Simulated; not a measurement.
# Single-point calculation of LaCoC$_{2}$

The run: single-point calculation of LaCoC$_{2}$ (16 atoms in the cell). Method and program: DFT PBEsol, scalar-relativistic, plane waves, PAW, no spin polarisation.

The structure derives from a Materials Project entry. It belongs to a series of runs on one base structure; here: all 4 sites taken by La. Figures and captions count atoms from 1; the log counts them from 0 in places.

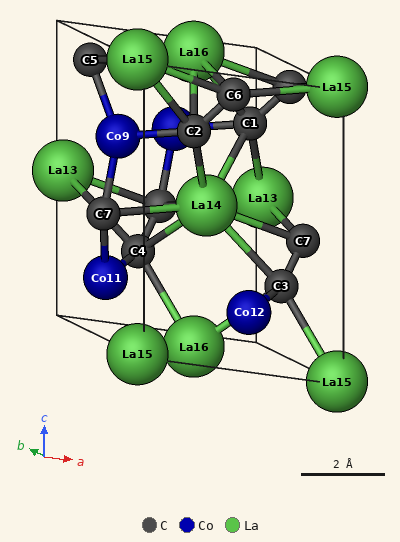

Figure 1. The structure (ball-and-stick view of the cell of the calculation, set on other vectors, seen slightly off an axis; atoms are numbered from 1 in the order of the input). An atom can appear more than once, as a periodic image.

## Summary

```csv
quantity,value
outcome,converged
space group (tolerance 0.01 Å),Cc (9)
electrons treated,144
free energy,−46995.8235 eV
Fermi energy,14.387 eV
gap on the k-point mesh,none (metallic)
pressure,0.00 GPa
largest force (length of the vector),0.024 eV/Å
hardware,"8 threads of Arm Neoverse V1, 24 GiB of memory available, shared host"
wall time,8.5 s (CPU time 65 s)
peak memory,1.3 GiB
```

The run has no spin polarisation, so a magnetic state may lie lower.

## Input file
```yaml
crystal:
  lattice:
    - [0.0, -5.4047231864, 0.0]
    - [-5.4058069992, 0.0, -0.0184185516]
    - [1.5510114637, 0.0, -7.178911687]
  atoms:
    - { symbol: C, position: [0.3203596272, 0.1713402579, 0.2264900107] }
    - { symbol: C, position: [0.8203596272, 0.6713402579, 0.2264900107] }
    - { symbol: C, position: [0.6796403728, 0.1713402579, 0.7264900107] }
    - { symbol: C, position: [0.1796403728, 0.6713402579, 0.7264900107] }
    - { symbol: C, position: [0.4241353546, 0.0178726794, 0.0733619202] }
    - { symbol: C, position: [0.9241353546, 0.5178726794, 0.0733619202] }
    - { symbol: C, position: [0.5758646454, 0.0178726794, 0.5733619202] }
    - { symbol: C, position: [0.0758646454, 0.5178726794, 0.5733619202] }
    - { symbol: Co, position: [0.5716650183, 0.9429928573, 0.3047602395] }
    - { symbol: Co, position: [0.0716650183, 0.4429928573, 0.3047602395] }
    - { symbol: Co, position: [0.4283349817, 0.9429928573, 0.8047602395] }
    - { symbol: Co, position: [0.9283349817, 0.4429928573, 0.8047602395] }
    - { symbol: La, position: [0.073461524, 0.0007947004, 0.4983868296] }
    - { symbol: La, position: [0.573461524, 0.5007947004, 0.4983868296] }
    - { symbol: La, position: [0.926538476, 0.0007947004, 0.9983868296] }
    - { symbol: La, position: [0.426538476, 0.5007947004, 0.9983868296] }
basis:
  ecutwfc: 420
kpoints:
  mp_grid: { grid: [4, 4, 4] }
hamiltonian:
  xc: pbesol
scf:
  occupations: { method: gaussian, width: 0.05 }
output:
  forces: true
  stress: true
  eigenvalues: true
```

Run as:
```bash
dft run input.yaml --threads 8 --pin off --max-ram 14336MiB --backend cpu --events-out ev --progress --plain --runs-dir out
```

## The program's output
```
Engine: dft, aarch64-unknown-linux-gnu
Pseudopotentials: kind: paw
Pseudopotential: C, paw, valence charge 4, recommended cutoff 420 eV (normal), C.paw
Pseudopotential: Co, paw, valence charge 17, recommended cutoff 420 eV (normal), Co.paw
Pseudopotential: La, paw, valence charge 11, recommended cutoff 420 eV (normal), La.paw
Functional definition: PBEsol
  exchange = pbesol_x
  correlation = pbesol_c
Crystal: 16 atoms, lattice volume = 209.900 Å³
Basis set: ecut = 420 eV, 4095 PW (Γ), exchange–correlation on 80×80×100 points (8 copies of the dense FFT grid, shifted against one another)
Bands: 88, of which v1, the nominal top of the filled ones, is band 72 counted from 1 (71 counted from 0)
Symmetry: 4 space group operations
Space group: Cc (ITA 9), of the structure as read, at distance tolerance 5.9e-5 Å
k-points: 30 of 64 (time reversal used)
Non-local potential: C, projectors of the file, l = 0: 2, l = 1: 2, l = 2: 1
Non-local potential: Co, projectors of the file, l = 0: 3, l = 1: 2, l = 2: 3, l = 3: 1
Non-local potential: La, projectors of the file, l = 0: 3, l = 1: 2, l = 2: 2, l = 3: 3
PAW form: soft (Blöchl's): semilocal exchange-correlation on the pseudo side does not see the compensation charge
PAW frozen core: C, regenerated for the run's functional, and the local potential with it (the file was generated under x = pbe(κ = 0.804, μ = 0.2195149727645171), c = pbe(β = 0.06672455060314922))
PAW frozen core: Co, regenerated for the run's functional, and the local potential with it (the file was generated under x = pbe(κ = 0.804, μ = 0.2195149727645171), c = pbe(β = 0.06672455060314922))
PAW frozen core: La, regenerated for the run's functional, and the local potential with it (the file was generated under x = pbe(κ = 0.804, μ = 0.2195149727645171), c = pbe(β = 0.06672455060314922))
PAW one-centre angular grid: C, 110 points (default); XC on 64 Gauss nodes
PAW one-centre angular grid: Co, 590 points (default); XC on 64 Gauss nodes
PAW one-centre angular grid: La, 590 points (default); XC on 64 Gauss nodes
Initial density: superposition of atomic densities (neutral atoms: chi_scale 0, normalization atom), corrected by the library's trained network
Initial wavefunctions: pseudopotential atomic-orbital guess
Functional: x = pbesol(κ = 0.804, μ = 0.12345679012345678), c = pbesol(β = 0.046)
SCF iter   1: F=—  HF=-46995.870050 eV  |F-HF|=—  |Δ(HF+E_count)|=         —  Δρ=9.45e-3  dr2=1.56e-1  ethr=1.77e-3  ⟨swp⟩=6.2  Hψ=11234  notcnv=0  defer=24
preconditioner: auto → Kerker (q_TF=auto, 2.562 Å⁻¹)  [metal: Δε(μ)=0.027 eV  Ē_g=8.942 eV  σ=0.050 eV  W_gap=0.29  n_scr=50 (ndim 8)  ℏωp=26.1 eV  f_vac=0.000  D(μ)=5.07/eV (n_scr^D=30)]
SCF iter   2: F=—  HF=-46995.834267 eV  |F-HF|=—  |Δ(HF+E_count)|=   3.58e-2  Δρ=4.90e-3  dr2=5.13e-2  ethr=1.08e-4  ⟨swp⟩=2.0  Hψ=4775  notcnv=0  defer=296
SCF iter   3: F=—  HF=-46995.824061 eV  |F-HF|=—  |Δ(HF+E_count)|=   1.02e-2  Δρ=1.15e-3  dr2=2.00e-3  ethr=3.56e-5  ⟨swp⟩=2.0  Hψ=4364  notcnv=0  defer=296
SCF iter   4: F=—  HF=-46995.823716 eV  |F-HF|=—  |Δ(HF+E_count)|=   3.46e-4  Δρ=3.06e-4  dr2=2.19e-4  ethr=1.39e-6  ⟨swp⟩=2.0  Hψ=4217  notcnv=0  defer=296
SCF iter   5: F=—  HF=-46995.823702 eV  |F-HF|=—  |Δ(HF+E_count)|=   1.38e-5  Δρ=1.55e-4  dr2=4.13e-5  ethr=1.52e-7  ⟨swp⟩=2.4  Hψ=4108  notcnv=0  defer=296
SCF iter   6: F=—  HF=-46995.823458 eV  |F-HF|=—  |Δ(HF+E_count)|=   2.44e-4  Δρ=3.02e-5  dr2=2.05e-6  ethr=2.87e-8  ⟨swp⟩=2.0  Hψ=3403  notcnv=0  defer=296
SCF iter   7: F=—  HF=-46995.823458 eV  |F-HF|=—  |Δ(HF+E_count)|=   1.04e-7  Δρ=1.34e-5  dr2=2.56e-7  ethr=1.42e-9  ⟨swp⟩=2.1  Hψ=4401  notcnv=0  defer=296
SCF iter   8: F=-46995.823458 eV  HF=-46995.823458 eV  |F-HF|=3.92e-8  |Δ(HF+E_count)|=   3.74e-8  Δρ=5.99e-6  dr2=7.73e-8  ethr=6.94e-11  ⟨swp⟩=14.7  Hψ=12841  notcnv=0
SCF 1 converged in 8 iterations: F = -46995.823458 eV  dr2 = 7.73e-8
  greatest PAW one-centre occupation: 1.000 electrons in one spin orbital (limit 2), on the Co atom at site 11 (counted from 0), in its partial waves of l = 1
SCF converged after 8 iterations
Free energy (F): -46995.823458 eV
Harris-Foulkes:  -46995.823458 eV  (|F-HF|=3.92e-8)
Internal energy: -46995.817801 eV  (E = F + TS)
E sigma→0 (E₀):  -46995.820630 eV
Entropy (-TS):   -0.005657 eV (-0.354 meV/atom)
Fermi energy:    14.386836 eV
--- Per-component energies (eV) ---
  E_band       = -1077.346182
  E_kinetic    = 3315.875435
  E_local      = -17438.413521  (includes V_loc(G=0)·N_el)
  E_nonlocal   = 2431.796907
  E_hartree    = 7387.149941
  E_xc         = -1574.652500
  E_vxc        = -1893.209619  (∫ρ·V_xc dr)
  E_paw        = -28010.464337  (= ΣΔE_a)
  E_vpaw       = -2267.733318  (= ΣTr[D̂ρ^β])
  E_aug_tail   = 0.000228  (compensation charges beyond the density's cutoff)
  E_ewald      = -13108.710472
  E_core_change = 1.600519  (= ΣΔE_core)
  E_smearing   = -0.005657  (= −TS)
  E_closure    = -0.000000  (closes the sum)
  Σ components = -46995.823458   (vs F -46995.823458, Δ=0.00e0)
--- Forces (eV/Å), atoms counted from 1 ---
  atom   1  C      0.00520761     0.00328149    -0.01177336
  atom   2  C      0.00520761     0.00328149    -0.01177336
  atom   3  C      0.00520761    -0.00328149    -0.01177336
  atom   4  C      0.00520761    -0.00328149    -0.01177336
  atom   5  C      0.00752013    -0.00378716     0.01047617
  atom   6  C      0.00752013    -0.00378716     0.01047617
  atom   7  C      0.00752013     0.00378716     0.01047617
  atom   8  C      0.00752013     0.00378716     0.01047617
  atom   9  Co    -0.01232352     0.00640382     0.01900920
  atom  10  Co    -0.01232352     0.00640382     0.01900920
  atom  11  Co    -0.01232352    -0.00640382     0.01900920
  atom  12  Co    -0.01232352    -0.00640382     0.01900920
  atom  13  La    -0.00041110     0.00374111    -0.01771938
  atom  14  La    -0.00041110     0.00374111    -0.01771938
  atom  15  La    -0.00041110    -0.00374111    -0.01771938
  atom  16  La    -0.00041110    -0.00374111    -0.01771938
  max |Σ_I F_I| component: 2.95e-5 eV/Å
--- Stress (GPa, compression-positive) ---
       -0.063271       0.000000       0.050793
        0.000000      -0.081257       0.000000
        0.050792       0.000000       0.141669
  P = ⅓ Tr σ = -0.0010 GPa (-0.010 kbar)
--- Band table (eV; the first three rows and the last of 30) ---
  k-point 0: bands = ["-80.1305", "-80.1305", "-80.1305", "-80.1305", "-43.8279", "-43.8279", "-43.8272", "-43.8272", "-43.6992", "-43.6991", "-43.6981", "-43.6981", "-43.1977", "-43.1977", "-43.1970", "-43.1970", "-17.6652", "-17.5740", "-17.5177", "-17.4514", "-2.7905", "-2.3035", "-2.2831", "-2.0459", "-1.9533", "-1.6909", "-1.4629", "-1.3095", "-1.2958", "-1.2170", "-1.1805", "-1.0722", "-0.5752", "-0.2995", "-0.0668", "0.4441", "5.9492", "6.1208", "6.6501", "6.8345", "7.7435", "8.5080", "8.8758", "9.1284", "9.2414", "9.7301", "9.8682", "10.1522", "10.2329", "10.2411", "10.5384", "10.5587", "11.3974", "11.6082", "11.7971", "11.8621", "12.4255", "12.5400", "12.6395", "12.6682", "12.6910", "12.8498", "12.9459", "13.2988", "13.3224", "13.3878", "13.4440", "13.4563", "13.4744", "13.5919", "13.8401", "14.0020", "14.4336", "14.8570", "14.9660", "15.5290", "15.7057", "15.9476", "16.1405", "16.3551", "16.3701", "16.3708", "16.6435", "16.6719", "16.9384", "17.0278", "17.1425", "17.1451"]
  k-point 1: bands = ["-80.1305", "-80.1305", "-80.1305", "-80.1305", "-43.8279", "-43.8279", "-43.8272", "-43.8272", "-43.6991", "-43.6989", "-43.6983", "-43.6983", "-43.1977", "-43.1977", "-43.1970", "-43.1970", "-17.6520", "-17.5875", "-17.5081", "-17.4612", "-2.6484", "-2.3055", "-2.2691", "-1.9939", "-1.9838", "-1.7590", "-1.6458", "-1.3076", "-1.3019", "-1.2229", "-1.2002", "-1.1704", "-0.3082", "-0.2669", "-0.0967", "0.3448", "6.0434", "6.1871", "6.5265", "6.6400", "8.0612", "8.6355", "8.8390", "8.9463", "9.3595", "9.6798", "9.6907", "10.1108", "10.2823", "10.3637", "10.4713", "10.5636", "11.4867", "11.7514", "11.7751", "11.8200", "12.4711", "12.6324", "12.6484", "12.6746", "12.6880", "12.7904", "13.0182", "13.1716", "13.3123", "13.3383", "13.4157", "13.4453", "13.4836", "13.5378", "13.7263", "13.8291", "14.4545", "14.9510", "14.9529", "15.3953", "15.8783", "15.9367", "16.2417", "16.3085", "16.4799", "16.5363", "16.6757", "16.7391", "16.9066", "16.9782", "17.1453", "17.1496"]
  k-point 2: bands = ["-80.1305", "-80.1305", "-80.1305", "-80.1305", "-43.8279", "-43.8279", "-43.8272", "-43.8272", "-43.6987", "-43.6987", "-43.6986", "-43.6986", "-43.1977", "-43.1977", "-43.1970", "-43.1970", "-17.6200", "-17.6200", "-17.4848", "-17.4848", "-2.2757", "-2.2757", "-2.2626", "-2.2626", "-1.9971", "-1.9971", "-1.4226", "-1.4226", "-1.2982", "-1.2982", "-1.2212", "-1.2212", "-0.1792", "-0.1792", "0.0722", "0.0722", "6.2739", "6.2739", "6.3755", "6.3755", "8.5536", "8.5536", "8.7747", "8.7747", "9.4969", "9.4969", "9.8245", "9.8245", "10.4539", "10.4539", "10.4864", "10.4864", "11.6652", "11.6652", "11.8466", "11.8466", "12.5156", "12.5156", "12.6610", "12.6610", "12.7120", "12.7120", "13.2262", "13.2262", "13.3337", "13.3337", "13.3615", "13.3615", "13.4520", "13.4520", "13.6060", "13.6060", "14.6836", "14.6836", "15.1460", "15.1460", "16.0458", "16.0458", "16.3123", "16.3123", "16.6181", "16.6181", "16.7801", "16.7801", "16.8836", "16.8836", "17.1498", "17.1498"]
  k-point 29: bands = ["-80.1305", "-80.1305", "-80.1305", "-80.1305", "-43.8280", "-43.8280", "-43.8271", "-43.8271", "-43.6987", "-43.6987", "-43.6986", "-43.6986", "-43.1978", "-43.1978", "-43.1969", "-43.1969", "-17.5518", "-17.5518", "-17.5465", "-17.5465", "-2.9951", "-2.9951", "-2.6699", "-2.6699", "-1.6277", "-1.6277", "-1.6205", "-1.6205", "-1.1488", "-1.1488", "-1.0658", "-1.0658", "0.3910", "0.3910", "0.7572", "0.7572", "6.4960", "6.4960", "6.8985", "6.8985", "8.2047", "8.2047", "8.7553", "8.7553", "9.2601", "9.2601", "9.4111", "9.4111", "9.6530", "9.6530", "10.0722", "10.0722", "11.4657", "11.4657", "11.7561", "11.7561", "12.1311", "12.1311", "12.5153", "12.5153", "12.6892", "12.6892", "13.0106", "13.0106", "13.4178", "13.4178", "13.4677", "13.4677", "13.5414", "13.5414", "14.3924", "14.3924", "14.4654", "14.4654", "15.4191", "15.4191", "15.8857", "15.8857", "16.1117", "16.1117", "16.4031", "16.4031", "16.9360", "16.9360", "16.9967", "16.9967", "17.0376", "17.0376"]
```
